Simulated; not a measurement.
# Levels of theory for the phonons of LaS (Fm-3m), part 2 of 2

Which level is worth its cost for the vibrations of LaS (Fm-3m)?

DFT PBEsol, scalar-relativistic, plane waves, PAW (the session's first sound run).

So far, highest optical mode at the zone centre (no LO-TO term) (cm⁻¹): step 4 (phonons at this level, cutoff 420 eV, level PBEsol, PAW) 268.

## (5) Relaxation at the next level, cutoff 420 eV, level LDA, PAW

LDA is the simplest rung. It overbinds, so a smaller cell is to be expected. The cell is relaxed at this level first, starting from the base cell; the level goes from PBEsol, PAW to LDA, PAW.

This step: DFT LDA, scalar-relativistic, plane waves, PAW.

Input file input.yaml:

```yaml
crystal:
  lattice:
    - [0.0, 2.9024535628, 2.9024535628]
    - [2.9024535628, 0.0, 2.9024535628]
    - [2.9024535628, 2.9024535628, 0.0]
  atoms:
    - { symbol: La, position: [0.0, 0.0, 0.0] }
    - { symbol: S, position: [0.5, 0.5, 0.5] }
kpoints:
  mp_grid: { grid: [12, 12, 12] }
hamiltonian:
  xc: lda
scf:
  occupations: { method: methfessel_paxton, width: 0.2 }
output:
  forces: true
  stress: true
  eigenvalues: true
relax:
  adjacent_minimum: "off"
  f_tol: 0.001
  max_steps: 60
  cell: { stress_tol: 0.01 }
```

Launch:

```sh
> dft run input.yaml --threads 4 --pin off --max-ram 16384MiB --backend cpu --events-out ev --progress --plain --runs-dir out
```

Numbers of over 12 decimals in the logs are rounded to 6 here.

Output:

```text
[...]
Crystal: 2 atoms, lattice volume = 48.902 Å³
Basis set: ecut = 420 eV, 941 PW (Γ)
Bands: 13, of which v1, the nominal top of the filled ones, is band 9 counted from 1 (8 counted from 0)
Symmetry: 48 space group operations
[...]
k-points: 72 of 1728
[...]
k-point 71: bands = [... 5 lower, 7.2615, 8.3903, 8.3903, 12.4822, 12.4822, 13.8495, 13.8495, 13.9144]
--- Relaxed structure (4 steps of the walk, 3 accepted, 1 SCFs on fresh bases) ---
[...]
cell:  # Å, volume = 47.9570 Å³
    - [0, 2.883637, 2.883637]
    - [2.883637, 0, 2.883637]
    - [2.883637, 2.883637, 0]
  atoms:
    - { symbol: La, position: [0, 0, 0] }
    - { symbol: S, position: [0.500000, 0.500000, 0.500000] }
[key lines of the parts left out:]
SCF converged after 5 iterations
Free energy (F): -6950.228915 eV
Fermi energy:    11.994499 eV
P = ⅓ Tr σ = 0.0019 GPa (0.019 kbar)
```

Run time: 4 s. Hardware: 4 threads of Arm Neoverse V2, shared host; peak memory 0.38 GiB; 14 s of CPU time.

The steps of the relaxation:

```tsv
step	energy less that of the first step (eV)	largest force component (eV/Å)	pressure (GPa)	volume (Å³)
1	0.0000	0.0000	-1.78	48.90
2	0.0065	0.0000	2.91	46.61
3	-0.0054	0.0000	-0.09	48.00
4	-0.0054	0.0000	0.00	47.96
5*	-0.0053	0.0000	0.00	47.96
```

Relaxation steps marked * repeat the geometry before them on a plane-wave basis chosen anew for their cell, so energy and pressure can jump there. Relaxation step 2 was tried and not accepted.

Forces are held to the 48 operations that the run works with; a distortion that breaks them can't arise in this run.

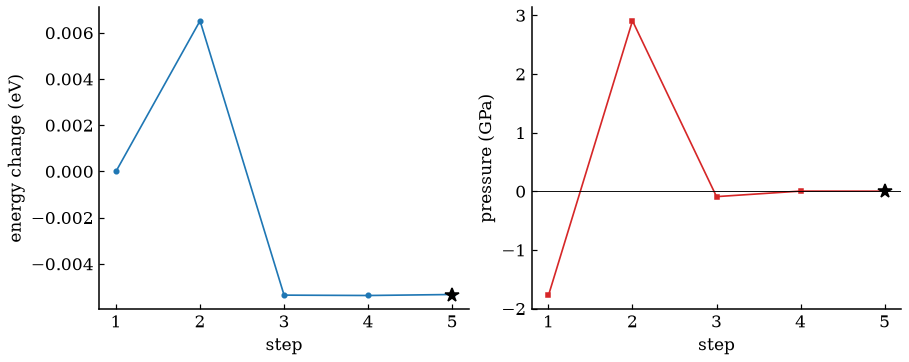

Energy and pressure along the relaxation. Stars mark steps on a basis chosen anew.

```tsv
conventional cell, symmetrised	before	after	change
a (Å)	5.805	5.767	-0.6 %
b (Å)	5.805	5.767	-0.6 %
c (Å)	5.805	5.767	-0.6 %
volume (Å³/atom)	24.45	23.98	-1.9 %
```

Final coordinates:

```xyz
2
Lattice="0.0000 2.8836 2.8836 2.8836 0.0000 2.8836 2.8836 2.8836 0.0000" Properties=species:S:1:pos:R:3 pbc="T T T"
La    0.0000    0.0000    0.0000
S     2.8836    2.8836    2.8836
```

Numbers from this step:

* pressure: 0.001934 GPa
* volume per atom: 23.98 Å³

The volume is 23.98 Å³/atom, -1.9 % against the base level.

## (6) Phonons at this level, cutoff 420 eV, level LDA, PAW

Phonons at this level's own cell.

input.yaml, the sections that differ from step 5:

```yaml
crystal:
  lattice:
    - [0.0, 2.8836373525, 2.8836373525]
    - [2.8836373525, 0.0, 2.8836373525]
    - [2.8836373525, 2.8836373525, 0.0]
  atoms:
    - { symbol: La, position: [0.0, 0.0, 0.0] }
    - { symbol: S, position: [0.5, 0.5, 0.5] }
output:
  eigenvalues: true
phonons:
  method: dfpt
# kpoints, hamiltonian, scf: as in step 5
# relax: removed
```

Output:

```text
[...]
Crystal: 2 atoms, lattice volume = 47.957 Å³
Basis set: ecut = 420 eV, 941 PW (Γ), exchange–correlation on 60×60×60 points (8 copies of the dense FFT grid, shifted against one another)
Bands: 13, of which v1, the nominal top of the filled ones, is band 9 counted from 1 (8 counted from 0)
Symmetry: 48 space group operations
k-points: 163 of 1728 (irreducible under 8 space group operations, time reversal used)
[...]
k-point 1: bands = [... 5 lower, 8.5592, 8.6553, 8.6553, 12.1429, 12.2909, 12.2909, 13.3974, 13.3974]
  k-point 2: bands = [... 5 lower, 7.9613, 8.2797, 8.2797, 12.1288, 12.5785, 12.5785, 13.6899, 13.6899]
  k-point 162: bands = [... 5 lower, 7.2615, 8.3903, 8.3903, 12.4822, 12.4822, 13.8495, 13.8495, 13.9144]
[...]
ASR residual: 1.961e-6 → 0.000e0 eV/Å²; symmetrization residual: 4.698e-8 eV/Å²
  ASR residual per site (eV/Å²): 1.96e-6 1.60e-7
  Γ frequencies (cm⁻¹): 0.00 0.00 0.00 275.58 275.58 275.58
[...]
[key lines of the parts left out:]
SCF converged after 9 iterations
Free energy (F): -6950.228917 eV
Fermi energy:    11.994499 eV
```

Elapsed: 7.8 s, on 4 threads; peak memory 0.65 GiB.

The highest optical mode at the zone centre (no LO-TO term) is 275.6 cm⁻¹, +7.3 cm⁻¹ against the base run, at a volume -1.9 % from the base.

## (7) Relaxation at the next level, cutoff 500 eV, level r2SCAN, PAW

The meta-GGA r2SCAN uses the kinetic energy density and often gives cells nearer experiment than a GGA. The cell is relaxed at this level first, starting from the base cell; the level goes from PBEsol, PAW to r2SCAN, PAW, with a cutoff of 500 eV.

This step: DFT r2SCAN, scalar-relativistic, plane waves, PAW.

Input file input.yaml:

```yaml
crystal:
  lattice:
    - [0.0, 2.9024535628, 2.9024535628]
    - [2.9024535628, 0.0, 2.9024535628]
    - [2.9024535628, 2.9024535628, 0.0]
  atoms:
    - { symbol: La, position: [0.0, 0.0, 0.0] }
    - { symbol: S, position: [0.5, 0.5, 0.5] }
kpoints:
  mp_grid: { grid: [12, 12, 12] }
hamiltonian:
  xc: r2scan
scf:
  occupations: { method: methfessel_paxton, width: 0.2 }
output:
  forces: true
  stress: true
  eigenvalues: true
relax:
  adjacent_minimum: "off"
  f_tol: 0.001
  max_steps: 60
  cell: { stress_tol: 0.01 }
```

Output:

```text
[...]
Crystal: 2 atoms, lattice volume = 48.902 Å³
Basis set: ecut = 500 eV, 1243 PW (Γ), exchange–correlation on 120×120×120 points (64 copies of the dense FFT grid, shifted against one another)
Bands: 13, of which v1, the nominal top of the filled ones, is band 9 counted from 1 (8 counted from 0)
Symmetry: 48 space group operations
[...]
k-points: 72 of 1728
[...]
k-point 71: bands = [... 5 lower, 6.6272, 7.5678, 7.5678, 12.2377, 12.2377, 13.6270, 13.6270, 13.6758]
--- Relaxed structure (5 steps of the walk, 4 accepted, 1 SCFs on fresh bases) ---
[...]
cell:  # Å, volume = 51.0377 Å³
    - [0, 2.944109, 2.944109]
    - [2.944109, 0, 2.944109]
    - [2.944109, 2.944109, 0]
  atoms:
    - { symbol: La, position: [0, 0, 0] }
    - { symbol: S, position: [0.500000, 0.500000, 0.500000] }
[key lines of the parts left out:]
SCF converged after 6 iterations
Free energy (F): -7175.365195 eV
Fermi energy:    11.759255 eV
P = ⅓ Tr σ = 0.0002 GPa (0.002 kbar)
```

Wall time 11 s (4 threads); peak memory 0.56 GiB; 41 s of CPU time.

Step by step:

```tsv
step	energy less that of the first step (eV)	largest force component (eV/Å)	pressure (GPa)	volume (Å³)
1	0.0000	0.0000	3.95	48.90
2	0.0240	0.0000	-4.51	54.28
3	-0.0246	0.0000	-0.39	51.27
4	-0.0249	0.0000	-0.01	51.05
5	-0.0249	0.0000	0.00	51.04
6*	-0.0254	0.0000	0.00	51.04
```

Relaxation steps marked * repeat the geometry before them on a plane-wave basis chosen anew for their cell, so energy and pressure can jump there. Relaxation step 2 was tried and not accepted.

Forces are held to the 48 operations that the run works with; a distortion that breaks them can't arise in this run.

```tsv
conventional cell, symmetrised	before	after	change
a (Å)	5.805	5.888	+1.4 %
b (Å)	5.805	5.888	+1.4 %
c (Å)	5.805	5.888	+1.4 %
volume (Å³/atom)	24.45	25.52	+4.4 %
```

Final coordinates:

```xyz
2
Lattice="0.0000 2.9441 2.9441 2.9441 0.0000 2.9441 2.9441 2.9441 0.0000" Properties=species:S:1:pos:R:3 pbc="T T T"
La    0.0000    0.0000    0.0000
S     2.9441    2.9441    2.9441
```

This step gave:

```yaml
pressure: 1.86e-4 GPa
volume_per_atom: 25.52 Å³
```

The volume is 25.52 Å³/atom, +4.4 % against the base level.

## (8) Phonons at this level, cutoff 500 eV, level r2SCAN, PAW

Phonons at this level's own cell.

input.yaml, the sections that differ from step 7:

```yaml
crystal:
  lattice:
    - [0.0, 2.9441085076, 2.9441085076]
    - [2.9441085076, 0.0, 2.9441085076]
    - [2.9441085076, 2.9441085076, 0.0]
  atoms:
    - { symbol: La, position: [0.0, 0.0, 0.0] }
    - { symbol: S, position: [0.5, 0.5, 0.5] }
output:
  eigenvalues: true
phonons:
  method: dfpt
# kpoints, hamiltonian, scf: as in step 7
# relax: removed
```

Output:

```text
[...]
Crystal: 2 atoms, lattice volume = 51.038 Å³
Basis set: ecut = 500 eV, 1291 PW (Γ), exchange–correlation on 160×160×160 points (125 copies of the dense FFT grid, shifted against one another)
Bands: 13, of which v1, the nominal top of the filled ones, is band 9 counted from 1 (8 counted from 0)
Symmetry: 48 space group operations
k-points: 163 of 1728 (irreducible under 8 space group operations, time reversal used)
[...]
k-point 2: bands = [... 5 lower, 7.2941, 7.5863, 7.5863, 11.9008, 12.3200, 12.3200, 13.4198, 13.4198, ... 4 higher]
  k-point 162: bands = [... 5 lower, 6.6272, 7.5678, 7.5678, 12.2377, 12.2377, 13.6270, 13.6270, 13.6758, ... 4 higher]
[...]
ASR residual: 3.767e-4 → 0.000e0 eV/Å²; symmetrization residual: 1.495e-6 eV/Å²
  ASR residual per site (eV/Å²): 4.29e-5 3.77e-4
  Γ frequencies (cm⁻¹): 0.00 0.00 0.00 258.36 258.36 258.36
[...]
[key lines of the parts left out:]
SCF converged after 8 iterations
Free energy (F): -7175.365197 eV
Fermi energy:    11.759254 eV
```

Wall time 26 s (4 threads); peak memory 1.6 GiB.

The highest optical mode at the zone centre (no LO-TO term) is 258.4 cm⁻¹, -9.9 cm⁻¹ against the base run, at a volume +4.4 % from the base.

## (9) Side by side

Times are for 4 threads of Arm Neoverse V2, shared host. The runs compared:

```tsv
no.	level	highest optical mode at the zone centre (no LO-TO term) (cm⁻¹)	volume per atom (Å³)	time	memory (GiB)
1	PBEsol, PAW	268.3	24.45	8.5 s	0.69
2	LDA, PAW	275.6	23.98	7.8 s	0.65
3	r2SCAN, PAW	258.4	25.52	26 s	1.6
```

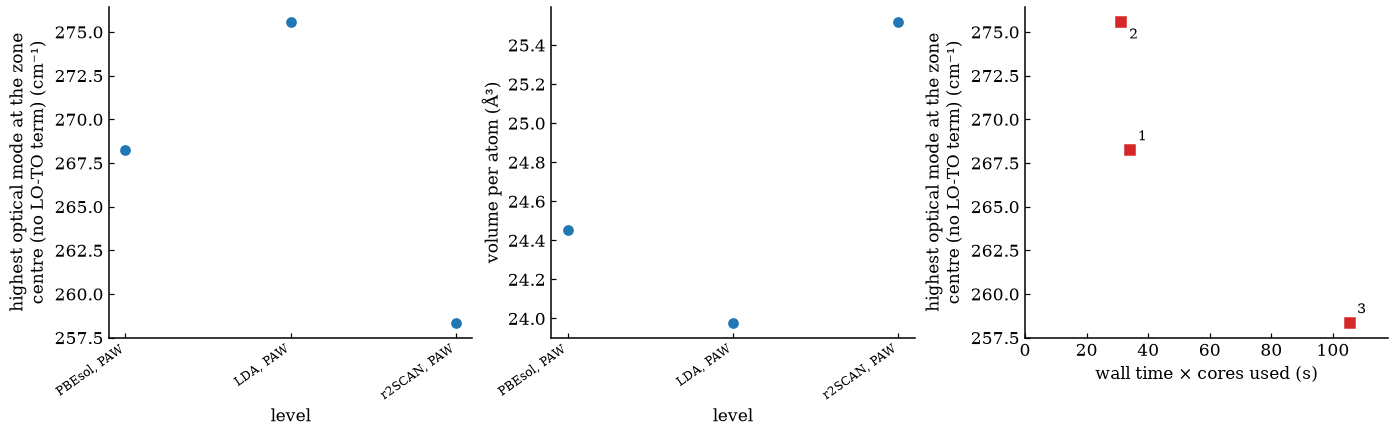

The series as plots; the last panel sets the first result against cost, with the runs numbered as in the table.

## (10) The ladder

All rungs together, with their cost.

Cost is the CPU time of the rung's last relaxation and its phonon run. Ladder, by row:

```tsv
level	volume (Å³/atom)	gap on mesh (eV)	highest optical mode at Γ (cm⁻¹)	lowest solved mode, acoustic zeros apart (cm⁻¹)	highest frequency (cm⁻¹)	zero-point energy (eV/cell)	mean ε∞	core-minutes
PBEsol, PAW	24.45	0	268.3	268.3	–	–	–	0.7
LDA, PAW	23.98	0	275.6	275.6	–	–	–	0.7
r2SCAN, PAW	25.52	0	258.4	258.4	–	–	–	2.4
```

## (11) Outcome

* highest optical mode at the zone centre (no LO-TO term), PBEsol, PAW: 268 cm⁻¹
* highest optical mode at the zone centre (no LO-TO term), LDA, PAW: 276 cm⁻¹
* highest optical mode at the zone centre (no LO-TO term), r2SCAN, PAW: 258 cm⁻¹

What this shows: No cheaper rung comes within 2 % of the dearest one (r2SCAN, PAW, 258 cm⁻¹) in this frequency. Cost alone does not say which rung is right; that takes a measurement or a higher method. Across the rungs the highest optical mode at the zone centre (no LO-TO term) spans 258 cm⁻¹ (r2SCAN, PAW) to 276 cm⁻¹ (LDA, PAW), a spread of 6.4 % of the base value, while the cell spans 23.98 (LDA, PAW) to 25.52 Å³/atom (r2SCAN, PAW). Rung by rung, a larger cell goes with a softer mode, which suggests that volume drives much of the spread. The phonon runs cost from 28 s (LDA, PAW) to 1.7 min (r2SCAN, PAW) of CPU time. With no gap, or one that is small against the smearing, the frequencies hang on the k mesh and the smearing, most of all near Kohn anomalies. The phonon runs are without spin polarisation, although the cell has an odd electron count. Spin-orbit coupling is left out, which can matter for the heavy elements here. These are harmonic frequencies at zero temperature: anharmonic shifts, linewidths and thermal expansion are left out.

[Logs are printed without paths, hosts, clocks, repeated set-up lines and the standing remarks that a program may print on its own settings, such as how far it seeks lower states.]

[Hosts, paths, dates, database ids (printed as entryN), source tags and the programs' standing remarks are cut or masked in the printed files.]
